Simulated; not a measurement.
# Band structure of CdBr₂

CdBr₂, trigonal, space group R3̄m (No. 166); a = 3.917 Å and c = 18.284 Å. These bands were computed with LDA (a plane-wave cutoff of 420 eV and 6 × 6 × 6 k-points). Dots are the computed points. Zero is the top of the valence band.

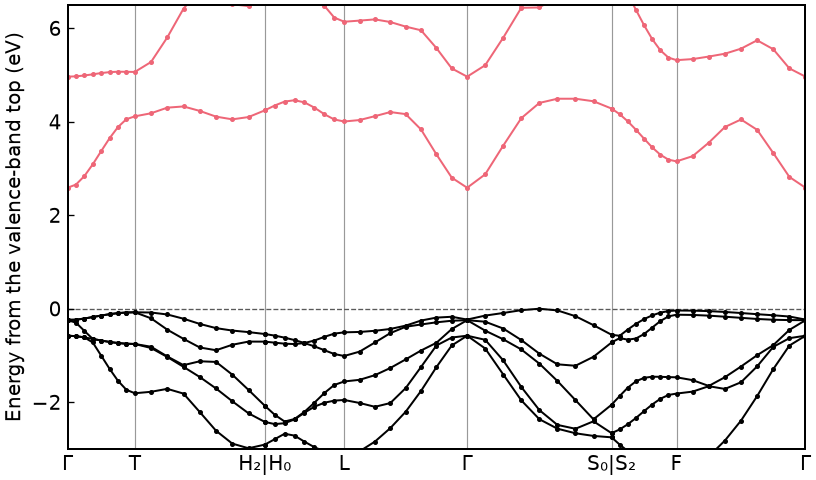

Along this path the valence-band top lies between Γ and S₀ (about 50 % of the way from Γ) and the conduction-band bottom at Γ. That makes an indirect gap of 2.59 eV. Vertical transitions start at 2.82 eV, at Γ. Gaps from LDA tend to fall short of measured ones, often by a third or more. The run leaves out spin–orbit coupling, which splits some of these bands by up to a few tenths of an eV.

```
point  highest filled (eV)  lowest empty (eV)  difference (eV)
    Γ                −0.23               2.59             2.82
    T                −0.08               4.12             4.19
   H₂                −0.54               4.24             4.78
   H₀                −0.54               4.24             4.78
    L                −0.50               4.00             4.51
   S₀                −0.56               4.28             4.84
   S₂                −0.56               4.28             4.84
    F                −0.04               3.15             3.19
```

The run (SCF, dense-mesh levels and bands, from a saved state, LDA, CdBr2, 3 atoms, k-mesh 6×6×6, cutoff 420 eV, dense mesh 12×12×12) took 3.1 s on 4 threads of Intel Xeon Platinum 8488C (Sapphire Rapids), shared host. The earlier runs whose files it reads are not counted.
